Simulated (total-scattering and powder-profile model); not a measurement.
# Lines and peaks in the powder pattern of TiAl₂O₅

TiAl₂O₅, orthorhombic, space group Cmcm (No. 63), a = 3.592 Å, b = 9.343 Å and c = 9.666 Å (computed by DFT). The scan is simulated, not measured: kinematic lines for Cu Kα₁ and Kα₂ radiation, an instrument's peak width, crystallites of 60 nm and a microstrain of 0.05 %, a background and counting noise; each point is the mean of five steps.

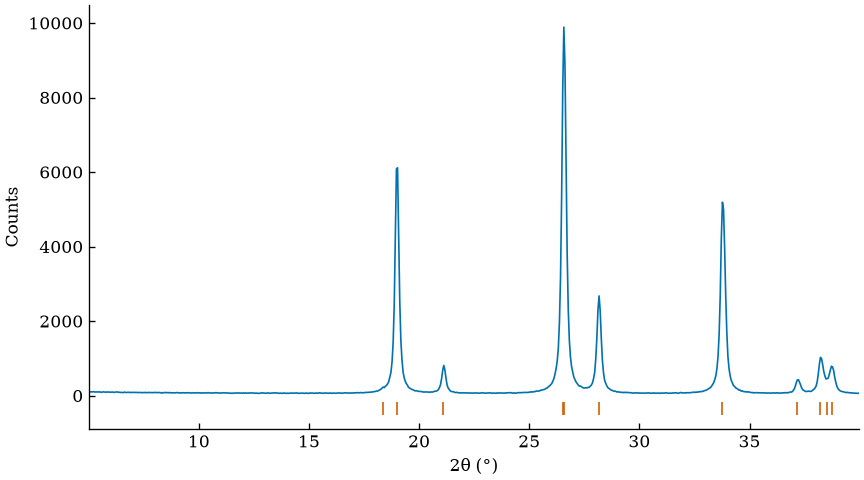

The ticks mark the lines that reach 0.4 % of the strongest. Of the nine that reach 3 % of the strongest, eight form maxima of their own and one merges with a neighbour. The highest peak, at 26.58°, is (110) with d = 3.353 Å. Kα₂ sets a second peak of half the height beside each line, 0.10° higher for (113) at 38.7°, where a line is 0.22° wide, so that the two merge.
